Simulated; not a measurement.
# C2H4F (charge −1): single-point calculation

- system: C2H4F, charge −1, SMILES C[CH-]F
- method: RKS PBE0-D4/def2-TZVPPD

The geometry is a minimum found at another level. The geometry comes from this level: PBE0-D4/def2-TZVPD.

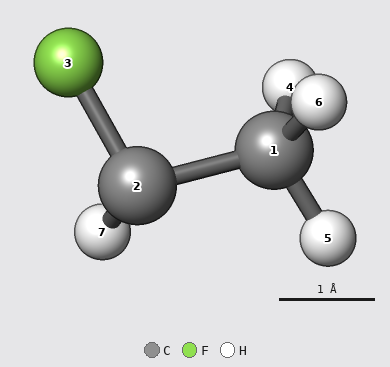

**Figure 1.** The input geometry (ball-and-stick view, seen at a tilt; atoms are numbered from 1 in the order of the input).

### Input file
```yaml
crystal:
  periodic: [false, false, false]
  atoms:
    - {symbol: C, position_ang: [-0.479435, 0.357488, -0.077103]}
    - {symbol: C, position_ang: [0.957487, -0.057791, 0.141837]}
    - {symbol: F, position_ang: [0.870247, -1.150094, 1.145987]}
    - {symbol: H, position_ang: [-1.201246, -0.476036, -0.271533]}
    - {symbol: H, position_ang: [-0.512105, 1.028929, -0.947370]}
    - {symbol: H, position_ang: [-0.885571, 0.922812, 0.773484]}
    - {symbol: H, position_ang: [1.250634, -0.625309, -0.765301]}
basis:
  gaussian: {orbitals: "def2-TZVPPD.json"}
total_charge: -1
hamiltonian: {xc: pbe0, dispersion: d4}
output: {orbitals: {seedname: orbitals}}
```

Machine: 2 threads of Arm Neoverse V1, 23 GiB of memory available, shared host.

Launched with:
```bash
dft run in.yaml --threads 2 --pin off --events-out ev --progress --plain --max-ram 4352MiB
```

### Output
```
Functional definition: PBE0
  name "PBE0"
  cite "Adamo & Barone, J. Chem. Phys. 110, 6158 (1999) doi:10.1063/1.478522"
  cite "Perdew, Burke & Ernzerhof, Phys. Rev. Lett. 77, 3865 (1996) doi:10.1103/PhysRevLett.77.3865"
  parent pbe
  parameter a = 0.25
  parameter kappa = 0.804
  parameter beta = 0.06672455060314922
  exchange = (1 - a)*pbe_x(kappa = kappa, mu = beta*pi^2/3) + a*exact_x
  correlation = pbe_c(beta = beta)
781 factors; their error is unknown
mean field evaluation 1: about -4847.0087 eV, gradient 4.5e1 eV
mean field evaluation 2: about -4841.8291 eV, gradient 7.0e1 eV
mean field evaluation 4: about -4850.9708 eV, gradient 3.8e0 eV
mean field evaluation 8: about -4851.0047 eV, gradient 4.3e-2 eV
mean field evaluation 16: about -4850.9982 eV, gradient 4.0e-5 eV
mean field -4850.99822011 eV, -178.2708964643 hartree, gradient 4.0e-5 eV, S^2 0.000000; 0 other end points of the search recorded, 0 dependent functions left out
reference -4850.99825381 eV, -178.2708977028 hartree; 13, 13 occupied and 169, 169 virtual orbitals, 781 factors
Total energy: -4851.07599553 eV, -178.2737546585 hartree
```

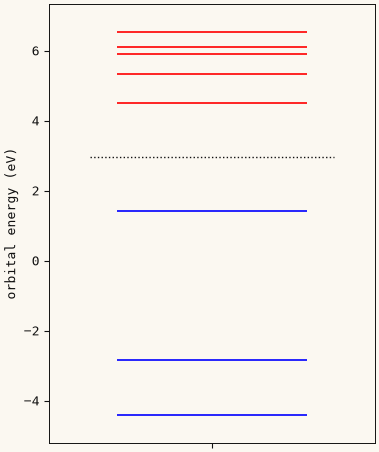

**Figure 2.** Orbital energies near the frontier; the dotted line parts filled from empty levels, and levels within 0.02 eV of each other stand side by side. Highest filled 1.41 eV, lowest empty 4.50 eV, 3.09 eV apart.

### Results in brief

- outcome: converged
- total energy: −4851.0760 eV
- mean-field energy: −4850.9983 eV
- dispersion energy: −0.0777 eV
- SCF solution under orbital rotations: stable
- HOMO: 1.41 eV
- LUMO: 4.50 eV
- wall time: 3.1 s (CPU time 5.3 s)
- peak memory: 0.28 GiB

### Notes

The highest filled orbital lies above zero: either the extra electron isn't bound at this level, or the self-interaction error of the functional lifts the level.
